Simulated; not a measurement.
# Mn₅Ge₃: which moments are parallel?

Mn₅Ge₃, hexagonal, space group P6₃/mcm (No. 193). Collinear spins, PBEsol. Red arrows stand for moments up, blue ones for moments down; the arrows' direction in space is only a way to draw them. Other atoms are drawn small. Thin lines mark a cell that repeats in the calculation.

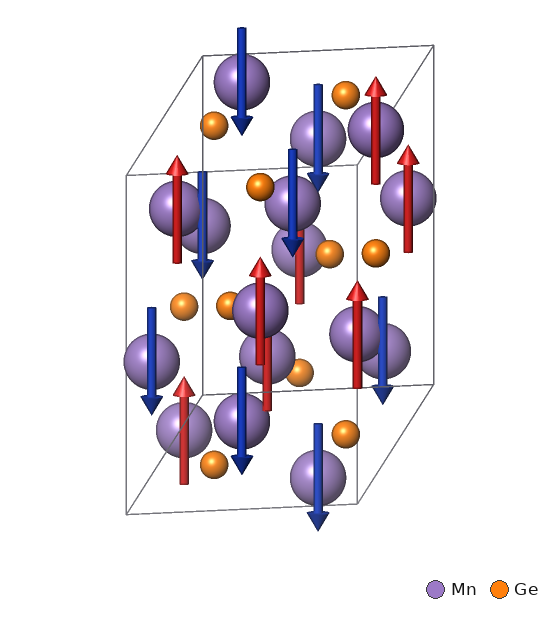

The Mn atoms carry 1.98 to 2.95 μB each, as the program attributes them to the atoms. Counted once each, as many moments point up as down, so the order is antiferromagnetic; the picture shows some atoms more than once. Whether this order is the lowest in energy takes runs of other orders to tell.

Cost of the run (SCF, PBEsol, spin-polarised, Mn5Ge3, 16 atoms, k-mesh 6×6×8, cutoff 420 eV): 16 s of wall time on 1 × NVIDIA GB200 (shared by up to 2 runs) with 32 threads of Arm Neoverse V2, shared host.
